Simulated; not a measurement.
**ScAsS: from a guess to a relaxed structure**

The task: take a trial cell of ScAsS to zero force and stress.

Computed with an electronic-structure code (DFT PBE, scalar-relativistic, plane waves, PAW, unless a step's input says otherwise).

## (1) The structure to begin with

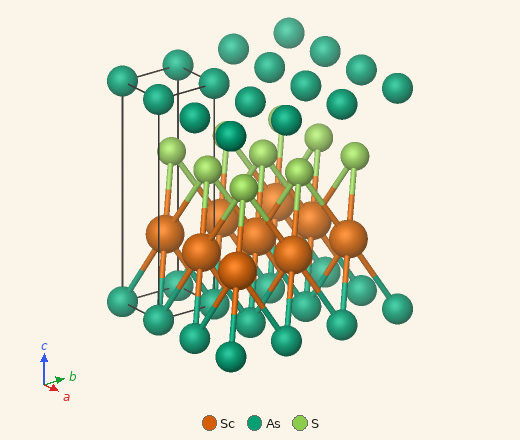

Start, viewed slightly off an axis; scandium orange, arsenic teal, sulfur green. 3×3×1 cells are drawn. Atoms on the faces are drawn again on the opposite ones.

Coordinates:

```
CELL_PARAMETERS angstrom
3.15771 0.00000 0.00000
-1.57886 2.73466 0.00000
0.00000 0.00000 7.72683
ATOMIC_POSITIONS crystal
Sc 0.66667 0.33333 0.33812
As 0.00000 0.00000 0.00077
S 0.33333 0.66667 0.66111
```

The cell is invented: species swapped into a database cell of IrOsRu (P3m1, No. 156), with S on the Ru sites, Sc on the Os sites and As on the Ir sites. The dimensions are guesses.

## (2) Probe: one point on a coarse mesh

File input.yaml:

```yaml
crystal:
  lattice:
    - [3.157712, 0.0, 0.0]
    - [-1.578856, 2.73465881, 0.0]
    - [0.0, 0.0, 7.72682829]
  atoms:
    - { symbol: Sc, position: [0.66666667, 0.33333333, 0.33812401] }
    - { symbol: As, position: [0.0, 0.0, 0.000769] }
    - { symbol: S, position: [0.33333333, 0.66666667, 0.661107] }
basis:
  ecutwfc: 420
kpoints:
  mp_grid: { grid: [6, 6, 2] }
hamiltonian:
  xc: pbe
scf:
  occupations: { method: gaussian, width: 0.1 }
  lower_state_search: "off"
output:
  forces: true
  stress: true
  eigenvalues: true
```

The run is started by

```
$ dft run input.yaml --threads 1 --pin off --max-ram 2560MiB --backend cpu --events-out ev --progress --plain --runs-dir out
```

Standard output, cut to the lines that bear on the results:

```text
Warning: RAYON_NUM_THREADS=1 ignored (pool sized by the plan → 1); use --threads N
[...]
Pseudopotentials: kind: paw
Pseudopotential: Sc, paw, valence charge 11, recommended cutoff 420 eV (normal), Sc.paw
Pseudopotential: As, paw, valence charge 15, recommended cutoff 420 eV (normal), As.paw
Pseudopotential: S, paw, valence charge 6, recommended cutoff 420 eV (normal), S.paw
Functional definition: PBE
[...]
Crystal: 3 atoms, lattice volume = 66.723 Å³
Basis set: ecut = 420 eV, 1261 PW (Γ), exchange–correlation on 48×48×108 points (8 copies of the dense FFT grid, shifted against one another)
Bands: 20, of which v1, the nominal top of the filled ones, is band 16 counted from 1 (15 counted from 0)
Symmetry: 6 space group operations
[...]
E sigma→0 (E₀):  -7893.845605 eV
Entropy (-TS):   -0.014061 eV (-4.687 meV/atom)
Fermi energy:    8.230129 eV
[...]
--- Forces (eV/Å), atoms counted from 1 ---
  atom   1  Sc     0.00000000     0.00000000     0.71041370
  atom   2  As    -0.00000000     0.00000000     1.57653800
  atom   3  S      0.00000000    -0.00000000    -2.28687529
[...]
--- Stress (GPa, compression-positive) ---
       -2.365761       0.000000       0.000000
        0.000000      -2.365761       0.000000
        0.000000       0.000000     -20.628830
  P = ⅓ Tr σ = -8.4535 GPa (-84.535 kbar)
--- Band table (eV; the first three rows and the last of 14) ---
  k-point 0: bands = ["-41.4505", "-27.3811", "-27.3811", "-27.3077", "-27.3077", "-27.2956", "-20.0405", "-19.8551", "-19.8551", "-5.0610", "-3.3588", "3.0096", "6.9070", "7.3470", "9.3367", "9.3367", "10.0449", "10.0449", "11.3196", "11.3196"]
[...]
```

It took 4.8 s on 1 thread of Intel Xeon at 2.50GHz (Skylake/Cascade Lake), shared host; peak memory 0.36 GiB.

From the probe: pressure -8.5 GPa, largest force 2.29 eV/Å, gap on this mesh none (metal). A cheap, loose relaxation comes first.

## (3) Coarse relaxation

input.yaml: that of step 2 with these lines changed.

```diff
@@ -22 +22,6 @@
   eigenvalues: true
+relax:
+  adjacent_minimum: "off"
+  f_tol: 0.04
+  max_steps: 70
+  cell: { stress_tol: 0.4 }
```

The run is started by

```
$ dft run input.yaml --threads 1 --pin off --max-ram 2560MiB --backend cpu --events-out ev --progress --plain --runs-dir out
```

Standard output:

```text
Warning: RAYON_NUM_THREADS=1 ignored (pool sized by the plan → 1); use --threads N
Engine: dft, x86_64-unknown-linux-gnu
Pseudopotentials: kind: paw
Pseudopotential: Sc, paw, valence charge 11, recommended cutoff 420 eV (normal), Sc.paw
Pseudopotential: As, paw, valence charge 15, recommended cutoff 420 eV (normal), As.paw
Pseudopotential: S, paw, valence charge 6, recommended cutoff 420 eV (normal), S.paw
Functional definition: PBE
  parameter kappa = 0.804
  parameter beta = 0.06672455060314922
  exchange = pbe_x(kappa = kappa, mu = beta*pi^2/3)
  correlation = pbe_c(beta = beta)
Crystal: 3 atoms, lattice volume = 66.723 Å³
Basis set: ecut = 420 eV, 1261 PW (Γ), exchange–correlation on 48×48×108 points (8 copies of the dense FFT grid, shifted against one another)
Bands: 20, of which v1, the nominal top of the filled ones, is band 16 counted from 1 (15 counted from 0)
Symmetry: 6 space group operations
Space group: P3m1 (ITA 156), of the structure as read, at distance tolerance 4.1e-5 Å
k-points: 14 of 72 (time reversal used)
Non-local potential: Sc, projectors of the file, l = 0: 3, l = 1: 2, l = 2: 3, l = 3: 1
Non-local potential: As, projectors of the file, l = 0: 2, l = 1: 2, l = 2: 3, l = 3: 1
Non-local potential: S, projectors of the file, l = 0: 2, l = 1: 2, l = 2: 2
PAW form: soft (Blöchl's): semilocal exchange-correlation on the pseudo side does not see the compensation charge
PAW one-centre angular grid: Sc, 590 points (default); XC on 64 Gauss nodes
PAW one-centre angular grid: As, 590 points (default); XC on 64 Gauss nodes
PAW one-centre angular grid: S, 110 points (default); XC on 64 Gauss nodes
Initial density: superposition of atomic densities (neutral atoms: chi_scale 0, normalization atom), corrected by the library's trained network
Initial wavefunctions: pseudopotential atomic-orbital guess
Functional: x = pbe(κ = 0.804, μ = 0.2195149727645171), c = pbe(β = 0.06672455060314922)
SCF iter   1: F=—  HF=-7893.856309 eV  |F-HF|=—  |Δ(HF+E_count)|=         —  Δρ=4.36e-3  dr2=2.25e-2  ethr=1.77e-3  ⟨swp⟩=5.0  Hψ=1127  notcnv=0
preconditioner: auto → Kerker (q_TF=auto, 2.414 Å⁻¹)  [metal: Δε(μ)=0.079 eV  Ē_g=6.212 eV  σ=0.100 eV  W_gap=0.38  n_scr=10 (ndim 8)  ℏωp=17.0 eV  f_vac=0.000  D(μ)=2.63/eV (n_scr^D=24)]
SCF iter   2: F=—  HF=-7893.853712 eV  |F-HF|=—  |Δ(HF+E_count)|=   2.60e-3  Δρ=2.39e-3  dr2=6.57e-3  ethr=7.04e-5  ⟨swp⟩=1.0  Hψ=392  notcnv=0
SCF iter   3: F=—  HF=-7893.852776 eV  |F-HF|=—  |Δ(HF+E_count)|=   9.36e-4  Δρ=5.67e-4  dr2=7.05e-4  ethr=2.05e-5  ⟨swp⟩=2.0  Hψ=343  notcnv=0
SCF iter   4: F=—  HF=-7893.852710 eV  |F-HF|=—  |Δ(HF+E_count)|=   6.59e-5  Δρ=2.02e-4  dr2=9.56e-5  ethr=2.20e-6  ⟨swp⟩=2.0  Hψ=476  notcnv=0
SCF iter   5: F=—  HF=-7893.852634 eV  |F-HF|=—  |Δ(HF+E_count)|=   7.56e-5  Δρ=9.69e-5  dr2=8.39e-6  ethr=2.99e-7  ⟨swp⟩=2.0  Hψ=475  notcnv=0
SCF iter   6: F=—  HF=-7893.852635 eV  |F-HF|=—  |Δ(HF+E_count)|=   1.26e-6  Δρ=2.89e-5  dr2=1.00e-6  ethr=2.62e-8  ⟨swp⟩=2.0  Hψ=465  notcnv=0
SCF iter   7: F=-7893.852635 eV  HF=-7893.852635 eV  |F-HF|=1.93e-9  |Δ(HF+E_count)|=   6.05e-8  Δρ=7.12e-6  dr2=5.80e-8  ethr=3.13e-10  ⟨swp⟩=3.4  Hψ=1135  notcnv=0
SCF 1 converged in 7 iterations: F = -7893.852635 eV  dr2 = 5.80e-8
relax step   1: F+E_penalty+E_count = -7893.85263518 eV  Δ(F+E_penalty+E_count) = +0.000e0 eV  max|allowed force component| = 2.287e0 eV/Å  Δτ_max = 0.0000 Å  P = -8.453 GPa  Ω = 66.723 Å³  (7 SCF iters, dr2 threshold 1.00e-7 eV, accepted)
Crystal: 3 atoms, lattice volume = 62.982 Å³
Basis set: ecut = 420 eV, 1201 PW (Γ), exchange–correlation on 48×48×108 points (8 copies of the dense FFT grid, shifted against one another)
Initial density: handed on by an earlier stage of this run
Initial wavefunctions: those handed on with the density
iter 1 solved again at ethr=6.27e-4 eV; its pass at ethr=3.10e-3 eV (dr2=2.01e-1 eV) is discarded
SCF iter   1: F=—  HF=-7894.964456 eV  |F-HF|=—  |Δ(HF+E_count)|=         —  Δρ=1.10e-2  dr2=2.01e-1  ethr=6.27e-4  ⟨swp⟩=1.0  Hψ=1839  notcnv=0
preconditioner: auto → none  [insulator: Δε(μ)=0.192 eV  Ē_g=6.536 eV  σ=0.100 eV  W_gap=0.55  n_scr=10 (ndim 8)  ℏωp=17.5 eV  f_vac=0.000  D(μ)=4.00/eV (n_scr^D=36)  ε∞_Penn≈8.2]
SCF iter   2: F=—  HF=-7894.943463 eV  |F-HF|=—  |Δ(HF+E_count)|=   2.10e-2  Δρ=4.90e-3  dr2=1.40e-2  ethr=6.27e-4  ⟨swp⟩=2.2  Hψ=395  notcnv=0
SCF iter   3: F=—  HF=-7894.941823 eV  |F-HF|=—  |Δ(HF+E_count)|=   1.64e-3  Δρ=1.94e-3  dr2=5.99e-3  ethr=4.37e-5  ⟨swp⟩=2.0  Hψ=384  notcnv=0
SCF iter   4: F=—  HF=-7894.941361 eV  |F-HF|=—  |Δ(HF+E_count)|=   4.62e-4  Δρ=5.48e-4  dr2=7.13e-4  ethr=1.87e-5  ⟨swp⟩=1.0  Hψ=280  notcnv=0
SCF iter   5: F=—  HF=-7894.941314 eV  |F-HF|=—  |Δ(HF+E_count)|=   4.69e-5  Δρ=1.81e-4  dr2=6.56e-5  ethr=2.23e-6  ⟨swp⟩=1.0  Hψ=280  notcnv=0
SCF iter   6: F=—  HF=-7894.941292 eV  |F-HF|=—  |Δ(HF+E_count)|=   2.19e-5  Δρ=6.70e-5  dr2=9.19e-6  ethr=2.05e-7  ⟨swp⟩=2.0  Hψ=492  notcnv=0
SCF iter   7: F=—  HF=-7894.941292 eV  |F-HF|=—  |Δ(HF+E_count)|=   4.01e-7  Δρ=3.87e-5  dr2=4.97e-6  ethr=2.87e-8  ⟨swp⟩=2.0  Hψ=347  notcnv=0
SCF iter   8: F=—  HF=-7894.941291 eV  |F-HF|=—  |Δ(HF+E_count)|=   2.33e-7  Δρ=1.55e-5  dr2=4.73e-7  ethr=1.55e-8  ⟨swp⟩=1.0  Hψ=280  notcnv=0
SCF iter   9: F=-7894.941291 eV  HF=-7894.941291 eV  |F-HF|=3.21e-8  |Δ(HF+E_count)|=   1.18e-9  Δρ=4.41e-6  dr2=4.03e-8  ethr=9.37e-10  ⟨swp⟩=3.6  Hψ=823  notcnv=0
SCF 2 converged in 9 iterations: F = -7894.941291 eV  dr2 = 4.03e-8
relax step   2: F+E_penalty+E_count = -7894.94129128 eV  Δ(F+E_penalty+E_count) = -1.089e0 eV  max|allowed force component| = 2.313e0 eV/Å  Δτ_max = 0.1886 Å  P = -5.007 GPa  Ω = 62.982 Å³  energy of the carried Pulay correction = +3.929e-4 eV  (9 SCF iters, dr2 threshold 3.00e-7 eV, accepted)
Crystal: 3 atoms, lattice volume = 61.173 Å³
Basis set: ecut = 420 eV, 1175 PW (Γ), exchange–correlation on 48×48×108 points (8 copies of the dense FFT grid, shifted against one another)
SCF iter   1: F=—  HF=-7895.884017 eV  |F-HF|=—  |Δ(HF+E_count)|=         —  Δρ=2.16e-2  dr2=1.42e0  ethr=3.10e-3  ⟨swp⟩=6.9  Hψ=1492  notcnv=0
preconditioner: auto → Kerker (q_TF=auto, 2.449 Å⁻¹)  [metal: Δε(μ)=0.041 eV  Ē_g=7.009 eV  σ=0.100 eV  W_gap=0.23  n_scr=10 (ndim 8)  ℏωp=17.8 eV  f_vac=0.001  D(μ)=4.24/eV (n_scr^D=48)]
SCF iter   2: F=—  HF=-7895.796738 eV  |F-HF|=—  |Δ(HF+E_count)|=   8.73e-2  Δρ=9.39e-3  dr2=2.64e-1  ethr=3.10e-3  ⟨swp⟩=1.0  Hψ=392  notcnv=0
preconditioner: auto → none  [insulator: Δε(μ)=0.196 eV  Ē_g=6.946 eV  σ=0.100 eV  W_gap=0.57  n_scr=10 (ndim 8)  ℏωp=17.8 eV  f_vac=0.001  D(μ)=4.44/eV (n_scr^D=50)  ε∞_Penn≈7.5]
SCF iter   3: F=—  HF=-7895.778780 eV  |F-HF|=—  |Δ(HF+E_count)|=   1.80e-2  Δρ=1.72e-3  dr2=5.03e-3  ethr=8.26e-4  ⟨swp⟩=2.0  Hψ=341  notcnv=0  defer=3
SCF iter   4: F=—  HF=-7895.778510 eV  |F-HF|=—  |Δ(HF+E_count)|=   2.70e-4  Δρ=1.12e-3  dr2=4.56e-3  ethr=1.57e-5  ⟨swp⟩=2.0  Hψ=513  notcnv=0  defer=3
SCF iter   5: F=—  HF=-7895.777937 eV  |F-HF|=—  |Δ(HF+E_count)|=   5.73e-4  Δρ=3.25e-4  dr2=9.46e-5  ethr=1.42e-5  ⟨swp⟩=2.0  Hψ=340  notcnv=0  defer=3
SCF iter   6: F=—  HF=-7895.777932 eV  |F-HF|=—  |Δ(HF+E_count)|=   4.67e-6  Δρ=1.12e-4  dr2=1.01e-5  ethr=2.96e-7  ⟨swp⟩=2.1  Hψ=478  notcnv=0  defer=3
SCF iter   7: F=—  HF=-7895.777934 eV  |F-HF|=—  |Δ(HF+E_count)|=   1.43e-6  Δρ=1.94e-5  dr2=3.29e-7  ethr=3.16e-8  ⟨swp⟩=2.9  Hψ=473  notcnv=0  defer=3
SCF iter   8: F=-7895.777934 eV  HF=-7895.777934 eV  |F-HF|=9.38e-9  |Δ(HF+E_count)|=   6.25e-8  Δρ=3.76e-6  dr2=1.46e-8  ethr=9.37e-10  ⟨swp⟩=5.7  Hψ=1240  notcnv=0
SCF 3 converged in 8 iterations: F = -7895.777934 eV  dr2 = 1.46e-8
relax step   3: F+E_penalty+E_count = -7895.77793394 eV  Δ(F+E_penalty+E_count) = -8.366e-1 eV  max|allowed force component| = 1.400e0 eV/Å  Δτ_max = 0.1927 Å  P = +1.497 GPa  Ω = 61.173 Å³  energy of the carried Pulay correction = +5.911e-4 eV  (8 SCF iters, dr2 threshold 3.00e-7 eV, accepted)
[... 13 lines left out ...]
relax step   4: F+E_penalty+E_count = -7896.23547631 eV  Δ(F+E_penalty+E_count) = -4.575e-1 eV  max|allowed force component| = 3.399e-1 eV/Å  Δτ_max = 0.1954 Å  P = +5.410 GPa  Ω = 63.538 Å³  energy of the carried Pulay correction = +3.331e-4 eV  (9 SCF iters, dr2 threshold 3.00e-7 eV, accepted)
[... 13 lines left out ...]
relax step   5: F+E_penalty+E_count = -7896.40950337 eV  Δ(F+E_penalty+E_count) = -1.740e-1 eV  max|allowed force component| = 4.692e-1 eV/Å  Δτ_max = 0.0490 Å  P = +2.510 GPa  Ω = 67.402 Å³  energy of the carried Pulay correction = -6.893e-5 eV  (8 SCF iters, dr2 threshold 3.00e-7 eV, accepted)
[... 12 lines left out ...]
relax step   6: F+E_penalty+E_count = -7896.42272468 eV  Δ(F+E_penalty+E_count) = -1.322e-2 eV  max|allowed force component| = 4.672e-1 eV/Å  Δτ_max = 0.0424 Å  P = -1.117 GPa  Ω = 69.535 Å³  energy of the carried Pulay correction = -2.811e-4 eV  (7 SCF iters, dr2 threshold 3.00e-7 eV, accepted)
[... 12 lines left out ...]
relax step   7: F+E_penalty+E_count = -7896.43448510 eV  Δ(F+E_penalty+E_count) = -1.176e-2 eV  max|allowed force component| = 7.927e-2 eV/Å  Δτ_max = 0.0254 Å  P = -0.030 GPa  Ω = 68.750 Å³  energy of the carried Pulay correction = -2.038e-4 eV  (7 SCF iters, dr2 threshold 3.00e-7 eV, accepted)
[... 10 lines left out ...]
relax step   8: F+E_penalty+E_count = -7896.43540905 eV  Δ(F+E_penalty+E_count) = -9.240e-4 eV  max|allowed force component| = 3.087e-2 eV/Å  Δτ_max = 0.0127 Å  P = +0.004 GPa  Ω = 68.565 Å³  energy of the carried Pulay correction = -1.854e-4 eV  (6 SCF iters, dr2 threshold 3.00e-7 eV, accepted)
Basis set: ecut = 420 eV, 1323 PW (Γ), exchange–correlation on 48×48×90 points (8 copies of the dense FFT grid, shifted against one another)
Initial wavefunctions: pseudopotential atomic-orbital guess (no wavefunctions were taken with the density)
iter 1 solved again at ethr=1.08e-7 eV; its pass at ethr=3.10e-3 eV (dr2=3.47e-5 eV) is discarded
SCF iter   1: F=—  HF=-7896.437563 eV  |F-HF|=—  |Δ(HF+E_count)|=         —  Δρ=1.81e-4  dr2=2.26e-6  ethr=1.08e-7  ⟨swp⟩=3.0  Hψ=1890  notcnv=0
preconditioner: auto → Kerker (q_TF=auto, 2.403 Å⁻¹)  [metal: Δε(μ)=0.042 eV  Ē_g=6.906 eV  σ=0.100 eV  W_gap=0.23  n_scr=22 (ndim 8)  ℏωp=16.8 eV  f_vac=0.009  D(μ)=2.80/eV (n_scr^D=22)]
SCF iter   2: F=—  HF=-7896.437560 eV  |F-HF|=—  |Δ(HF+E_count)|=   2.83e-6  Δρ=9.70e-5  dr2=7.25e-7  ethr=7.07e-9  ⟨swp⟩=2.0  Hψ=480  notcnv=0
SCF iter   3: F=—  HF=-7896.437570 eV  |F-HF|=—  |Δ(HF+E_count)|=   9.47e-6  Δρ=2.92e-5  dr2=8.49e-8  ethr=2.26e-9  ⟨swp⟩=2.1  Hψ=384  notcnv=0
SCF iter   4: F=—  HF=-7896.437570 eV  |F-HF|=—  |Δ(HF+E_count)|=   7.87e-7  Δρ=2.85e-6  dr2=8.68e-9  ethr=2.65e-10  ⟨swp⟩=2.0  Hψ=488  notcnv=0
SCF iter   5: F=-7896.437570 eV  HF=-7896.437570 eV  |F-HF|=3.25e-10  |Δ(HF+E_count)|=   7.36e-9  Δρ=7.89e-7  dr2=1.27e-9  ethr=6.00e-12  ⟨swp⟩=4.3  Hψ=912  notcnv=0
SCF 9 converged in 5 iterations: F = -7896.437570 eV  dr2 = 1.27e-9
relax step   9: F+E_penalty+E_count = -7896.43757031 eV  Δ(F+E_penalty+E_count) = -2.161e-3 eV  max|allowed force component| = 3.051e-2 eV/Å  Δτ_max = 0.0000 Å  P = +0.063 GPa  Ω = 68.565 Å³  stress off target by 1.04e-1 GPa  SCF on the basis re-selected at this cell (its energy is not comparable with the rows above)  (5 SCF iters)
basis re-selected at this cell: Δ(F+E_penalty+E_count) = -2.161e-3 eV, ΔP = +0.059 GPa vs the last step (what re-selecting the basis moved, of the pressure what is left beyond the Pulay correction that the steps carried, after the strain that the cell walked since its last selection, with what the two solves' SCF thresholds leave and, on support functions, any second-order correction that the steps lacked; it is no measure of the basis error at this ecutwfc). The dense FFT grid was sized anew with the basis: this SCF ran on 24×24×45 points, the steps before it on 24×24×54, so part of this shift can come from that change (see relax.cell in the input reference). This SCF's stress stands 1.04e-1 GPa from its target on what of the cell is left free (relax.cell.stress_tol is 4.00e-1 GPa) and its largest allowed force component is 3.05e-2 eV/Å (relax.f_tol is 4.00e-2 eV/Å): within both
SCF converged after 5 iterations
Free energy (F): -7896.437570 eV
Harris-Foulkes:  -7896.437570 eV  (|F-HF|=3.25e-10)
Internal energy: -7896.423550 eV  (E = F + TS)
E sigma→0 (E₀):  -7896.430560 eV
Entropy (-TS):   -0.014020 eV (-4.673 meV/atom)
Fermi energy:    7.023773 eV
--- Per-component energies (eV) ---
  E_band       = -444.754999
  E_kinetic    = 470.446182
  E_local      = -3053.041638  (includes V_loc(G=0)·N_el)
  E_nonlocal   = -561.170951
  E_hartree    = 1440.922777
  E_xc         = -280.735231
  E_vxc        = -295.821047  (∫ρ·V_xc dr)
  E_paw        = -3389.738794  (= ΣΔE_a)
  E_vpaw       = 112.986854  (= ΣTr[D̂ρ^β])
  E_aug_tail   = 0.000020  (compensation charges beyond the density's cutoff)
  E_ewald      = -2523.105916
  E_smearing   = -0.014020  (= −TS)
  E_closure    = 0.000000  (closes the sum)
  Σ components = -7896.437570   (vs F -7896.437570, Δ=0.00e0)
--- Forces (eV/Å), atoms counted from 1 ---
  atom   1  Sc     0.00000000     0.00000000     0.00958123
  atom   2  As     0.00000000    -0.00000000    -0.03050223
  atom   3  S      0.00000000     0.00000000     0.02095308
  max |Σ_I F_I| component: 3.21e-5 eV/Å
--- Stress (GPa, compression-positive) ---
        0.103593      -0.000000      -0.000000
       -0.000000       0.103593      -0.000000
       -0.000000      -0.000000      -0.017915
  P = ⅓ Tr σ = 0.0631 GPa (0.631 kbar)
--- Band table (eV; the first three rows and the last of 14) ---
  k-point 0: bands = ["-41.5633", "-28.0177", "-28.0177", "-27.8986", "-27.8986", "-27.8576", "-20.2511", "-20.1305", "-20.1305", "-5.1375", "-3.2770", "3.0044", "6.0188", "6.0188", "7.3908", "9.7260", "9.7260", "9.8264", "9.8570", "9.8570"]
  k-point 1: bands = ["-41.5633", "-28.0177", "-28.0177", "-27.8986", "-27.8986", "-27.8576", "-20.2513", "-20.1305", "-20.1305", "-5.0076", "-3.5398", "4.2308", "5.4353", "6.0374", "6.0374", "9.5667", "9.5667", "9.8327", "9.8327", "10.2280"]
  k-point 2: bands = ["-41.5586", "-28.0177", "-28.0162", "-27.8992", "-27.8987", "-27.8568", "-20.2418", "-20.1787", "-20.1414", "-4.9103", "-3.0450", "3.3922", "5.2825", "5.9834", "7.3157", "7.6996", "8.9253", "9.5687", "10.0137", "10.4173"]
  k-point 13: bands = ["-41.5421", "-28.0145", "-28.0143", "-27.9003", "-27.9002", "-27.8541", "-20.2770", "-20.2525", "-20.2034", "-4.0711", "-1.7317", "3.9564", "4.4081", "4.6104", "5.1935", "6.1355", "6.6136", "9.8148", "10.1801", "10.5739"]
--- Relaxed structure (8 steps of the walk, 8 accepted, 1 SCFs on fresh bases) ---
  F+E_penalty+E_count = -7896.43757031 eV   max|allowed force component| = 3.051e-2 eV/Å   (the final SCF, on the basis selected at the relaxed cell)
  cell:  # Å, volume = 68.5649 Å³
    - [3.497385656436787, 0.0, -2.4990183405075007e-34]
    - [-1.7486928282183936, 3.028824825305573, -5.675973605434974e-34]
    - [-6.115024299264644e-34, -1.9568077757646864e-33, 6.472681861070865]
  atoms:
    - { symbol: Sc, position: [0.6666666666666665, 0.3333333333333333, 0.37128817622880184] }
    - { symbol: As, position: [-1.2085897530597515e-34, 2.1910528755817734e-34, 0.043491371771463214] }
    - { symbol: S, position: [0.3333333333333333, 0.6666666666666666, 0.5852204619997349] }
```

It took 52 s on 1 thread of Intel Xeon at 2.50GHz (Skylake/Cascade Lake), shared host; peak memory 0.39 GiB.

Relaxation path:

```csv
step,energy from step 1 (eV/cell),largest force component (eV/Å),pressure (GPa),volume (Å³)
1,0.0000,2.2869,-8.45,66.72
2,-1.0887,2.3125,-5.01,62.98
3,-1.9253,1.4004,1.50,61.17
4,-2.3828,0.3399,5.41,63.54
5,-2.5569,0.4692,2.51,67.40
6,-2.5701,0.4672,-1.12,69.54
7,-2.5818,0.0793,-0.03,68.75
8,-2.5828,0.0309,0.00,68.56
9,-2.5849,0.0305,0.06,68.56
```

Step 1 is the start. Step 9 repeats the geometry before it on a plane-wave basis chosen anew for that cell, so its energy need not be comparable with the rows above.

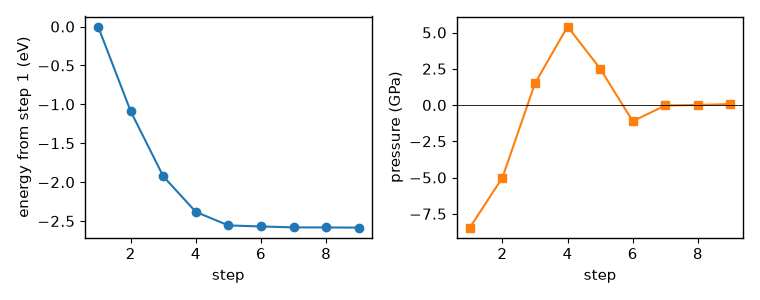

Energy and pressure along the relaxation.

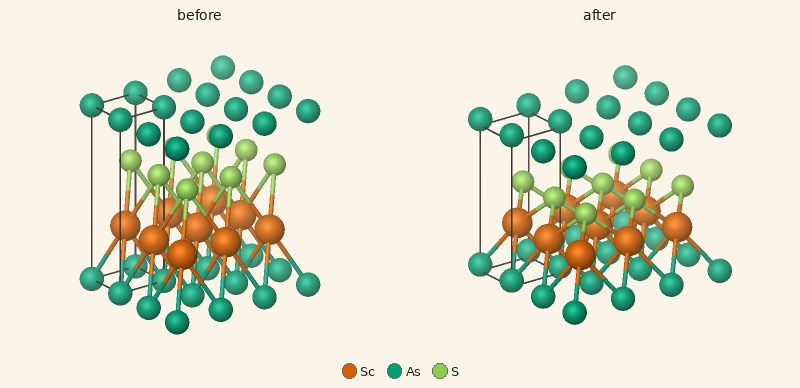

The structure before (left) and after (right) the relaxation, drawn at the same scale.

|  | before | after | change |
| --- | --- | --- | --- |
| a (Å) | 3.158 | 3.497 | +10.8 % |
| b (Å) | 3.158 | 3.497 | +10.8 % |
| c (Å) | 7.727 | 6.473 | -16.2 % |
| volume (Å³/atom) | 22.24 | 22.85 | +2.8 % |
| shortest distance (Å) | 3.091 | 2.448 | -20.8 % |
| space group (0.01 Å) | P3m1 | P3m1 | same |

The run keeps the 6 symmetry operations of the start, so it could not have lowered the symmetry.

[end of part 1 of 3]
